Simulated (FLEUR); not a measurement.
**Energy of Zr along an even scaling of the cell**

System: Zr (Im-3m, 1 atom in the cell).
Method: Kohn-Sham DFT of a periodic cell, PBEsol, all-electron, no spin polarisation (FLEUR MaX-R8.1 (later development tree)).

The 5 runs differ only in the geometry, by an even scaling of the cell at fixed fractional positions. The structure derives from an entry of the Crystallography Open Database.

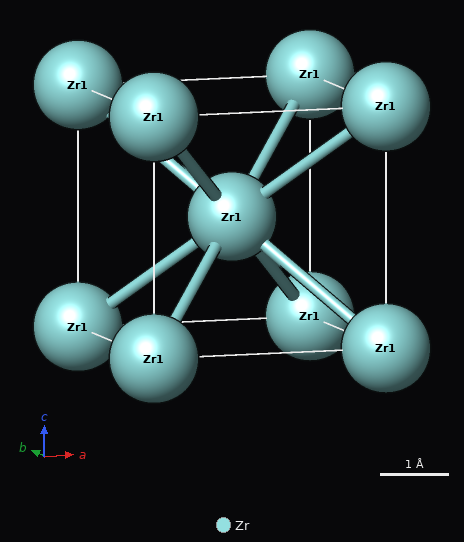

Figure 1. The structure of run 3 (ball-and-stick view of the cell 2 times as large as that of the calculation, set on its symmetry axes, seen slightly off an axis; atoms are numbered from 1 in the order of the input).

### Input of run 3
```
<?xml version="1.0" encoding="UTF-8" standalone="no"?>
<fleurInput fleurInputVersion="0.39">
   <comment>
      Zr                                                                                                  
   </comment>
   <calculationSetup>
      <cutoffs Kmax="4.1" Gmax="12.7" GmaxXC="12.7" numbands="0"/>
      <scfLoop itmax="60" minDistance="0.00001" maxIterBroyd="15" imix="Anderson" alpha="0.05" precondParam="0.0" spinf="2.0" sdNocoIR="T"/>
      <coreElectrons ctail="T" frcor="F" kcrel="0" coretail_lmax="0"/>
      <xcFunctional name="PBEs" relativisticCorrections="F"/>
      <magnetism jspins="1"/>
      <soc l_soc="F" theta="0.0" phi="0.0" spav="F"/>
      <expertModes spex="0" secvar="F"/>
      <geometryOptimization l_f="F" forcealpha="1.0" forcemix="BFGS" epsdisp="0.00001" epsforce="0.00001"/>
      <ldaU l_linMix="F" mixParam="0.05" spinf="1.0"/>
   </calculationSetup>
   <cell>
      <bzIntegration valenceElectrons="12.0" mode="hist" fermiSmearingEnergy="0.00183747">
         <kPointListSelection listName="default-1"/>
         <!-- k-points included here -->
         <xi:include xmlns:xi="http://www.w3.org/2001/XInclude" href="kpts.xml"> </xi:include>
      </bzIntegration>
      <!-- symmetry operations included here -->
      <xi:include xmlns:xi="http://www.w3.org/2001/XInclude" href="sym.xml"> </xi:include>
      <bulkLattice scale="1.0">
         <bravaisMatrix>
            <row-1>   -3.4204042855259997     3.4204042855259997     3.4204042855259997</row-1>
            <row-2>    3.4204042855259997    -3.4204042855259997     3.4204042855259997</row-2>
            <row-3>    3.4204042855259997     3.4204042855259997    -3.4204042855259997</row-3>
         </bravaisMatrix>
      </bulkLattice>
   </cell>
   <atomSpecies>
      <species name="Zirconium (Zr)" element="Zr" atomicNumber="40">
         <mtSphere radius="2.66" gridPoints="879" logIncrement="0.015"/>
         <atomicCutoffs lmax="10" lnonsphr="10"/>
         <electronConfig flipSpins="F">
            <coreConfig>(1s1/2) (2s1/2) (2p1/2) (2p3/2) (3s1/2) (3p1/2) (3p3/2) (3d3/2) (3d5/2)</coreConfig>
            <valenceConfig>(4s1/2) (4p1/2) (4p3/2) (5s1/2) (4d3/2) (4d5/2)</valenceConfig>
            <stateOccupation state="(4d3/2)" spinUp="0.400000" spinDown="0.400000"/>
            <stateOccupation state="(4d5/2)" spinUp="0.600000" spinDown="0.600000"/>
         </electronConfig>
         <energyParameters s="5" p="5" d="4" f="4"/>
         <lo type="SCLO" l="0" n="4" eDeriv="0"/>
         <lo type="SCLO" l="1" n="4" eDeriv="0"/>
         <lo type="SCLO" l="1" n="4" eDeriv="1"/>
         <lo type="SCLO" l="2" n="4" eDeriv="2"/>
         <lo type="SCLO" l="3" n="4" eDeriv="2"/>
      </species>
   </atomSpecies>
   <atomGroups>
      <atomGroup species="Zirconium (Zr)">
         <relPos label="                   1">.0000000000 .0000000000 .0000000000</relPos>
         <force calculate="T" relaxXYZ="TTT"/>
      </atomGroup>
   </atomGroups>
   <output dos="F" band="F" slice="F">
      <checks vchk="F" cdinf="F"/>
      <bandDOS minEnergy="-.5*Htr" maxEnergy="0.5*Htr" sigma="0.015" storeEVData="T"/>
      <vacuumDOS vacdos="F" integ="F" star="F" nstars="0" locx1="0.0" locy1="0.0" locx2="0.0" locy2="0.0" nstm="0" tworkf="0.0"/>
      <unfoldingBand unfoldBand="F" supercellX="1" supercellY="1" supercellZ="1"/>
      <plotting iplot="0" polar="F">
         <plot TwoD="T" vec1="  1.0  0.0  0.0" vec2="  0.0  1.0  0.0" vec3="  0.0  0.0  1.0" zero="  0.0  0.0  0.0" file="plot"/>
      </plotting>
      <chargeDensitySlicing numkpt="0" minEigenval="0.0" maxEigenval="0.0" nnne="0" pallst="F"/>
      <specialOutput eonly="F"/>
      <moessbauerParams electricFieldGradient="T" isomerShift="T" coreHyperfine="T" valenceHyperfine="T"/>
      <magneticCircularDichroism mcd="F" energyLo="-10.0" energyUp="0.0"/>
   </output>
  <!-- We include the file relax.xml here to enable relaxations (see documentation) -->
  <xi:include xmlns:xi="http://www.w3.org/2001/XInclude" href="relax.xml"> <xi:fallback/> </xi:include>
</fleurInput>
```

Run 2 has the same physical settings and fractional positions; its lattice vectors (Å) are:
```
  -1.785538    1.785538    1.785538
   1.785538   -1.785538    1.785538
   1.785538    1.785538   -1.785538
```

### Results, with one run withheld

| run | volume per atom (Å³) | free energy per atom, from the lowest run given (meV) |
| --- | --- | --- |
| 1 | 22.296 | 0.00 |
| 2 | 22.770 | ? |
| 3 | 23.719 | 42.65 |
| 4 | 24.668 | 91.67 |
| 5 | 25.142 | 121.39 |

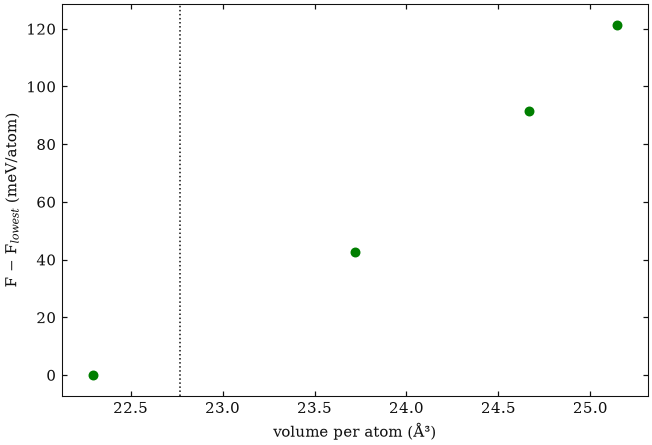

Figure 2. Free energy per atom of the runs given; the dotted line marks run 2.

Fit the runs given and predict run 2.

A quadratic polynomial in V^(−2/3) (the Birch–Murnaghan form), fitted to the 4 runs given, misses them by at most 0.10 meV per atom. With x = V^(−2/3) − 0.12047 Å⁻², it reads F = 51.584 − 14115 x + 8.9667e+05 x² (meV per atom). At run 2 it gives 9.42 meV per atom, and the run itself gives 9.56. The fit has no minimum inside this range.

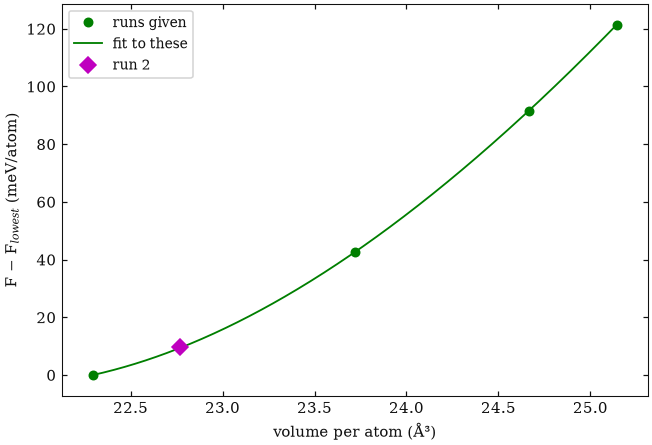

Figure 3. The fit and the withheld run.

### Output (run 2)
```
Welcome to FLEUR        (www.flapw.de)
      MaX-Release 8.1          (www.max-centre.eu)

 ========== k-point set info ==========
 Selected k-point list: default-1
 k-point list type: mesh
 10 x 10 x 10
 Number of k points: 47

 ------------Calculation Setup---------------------------
 Number of MPI-tasks      :            1
 Number of PE/node        :            1
 Number of OMP-threads    :            1
 Most efficient MPI parallelization for:
           1          47
 Additional eigenvalue parallelization possible
 Number of basis functions:          223
 Approximate size of matrices (H+S) per k-point:         0.001 GB
 --------------------------------------------------------

 Iteration:     1   Distance:       3.70330267 me/bohr^3

 Iteration:     2   Distance:       3.38303565 me/bohr^3

 Iteration:     3   Distance:       1.06383028 me/bohr^3

 Iteration:     4   Distance:       0.28030509 me/bohr^3

 Iteration:     5   Distance:       0.25223913 me/bohr^3

 Iteration:     6   Distance:       0.02682552 me/bohr^3

 Iteration:     7   Distance:       0.02206375 me/bohr^3

 Iteration:     8   Distance:       0.00122910 me/bohr^3

 Iteration:     9   Distance:       0.00087186 me/bohr^3

 Iteration:    10   Distance:       0.00011083 me/bohr^3

 Iteration:    11   Distance:       0.00000525 me/bohr^3

 ********************************************************************
 Run finished successfully
 Stop message:
   all done
 ********************************************************************
```

Wall-clock times: PBEsol equation of state (4 runs), 12 to 14 s each; PBEsol band structure, 14 s. They ran on one thread of Arm Neoverse V1. Launch command of the longest: `inpgen -f crystal.txt -profile fastHighL; fleur_MPI; fleur_MPI (bands)`. This isn't a like-for-like benchmark. The hosts were shared, so the times are rough.
